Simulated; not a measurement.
# Atomic motion in the optical modes of PbF₂

Fluorocronite (PbF₂) in the cubic space group Fm3̄m, with a = 5.998 Å. Drawn is one of the zone-centre modes. The arrows give direction and relative size of each atom's displacement. Modes computed with PBE, with spin–orbit coupling by linear response (a plane-wave cutoff of 420 eV and 6 × 6 × 6 k-points), at the computed lattice constants.

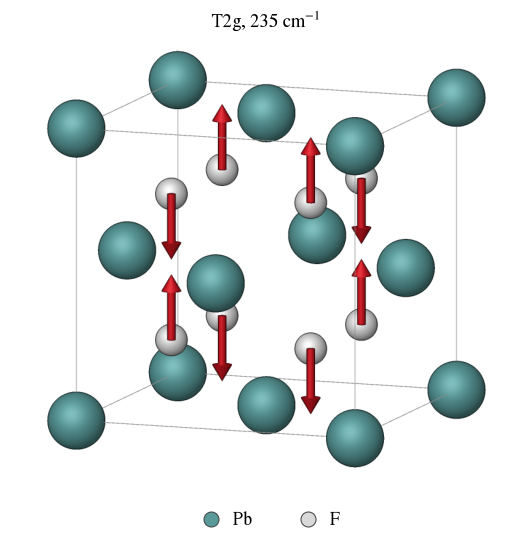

The T2g mode at 235 cm⁻¹ is threefold, so the motion can also point elsewhere; in it only F atoms move. It absorbs no infrared light.

The run (DFPT phonons, PBE, spin-orbit, PbF2, 3 atoms, k-mesh 6×6×6, cutoff 420 eV) took 36 s on 4 threads of Arm Neoverse V1, shared host.
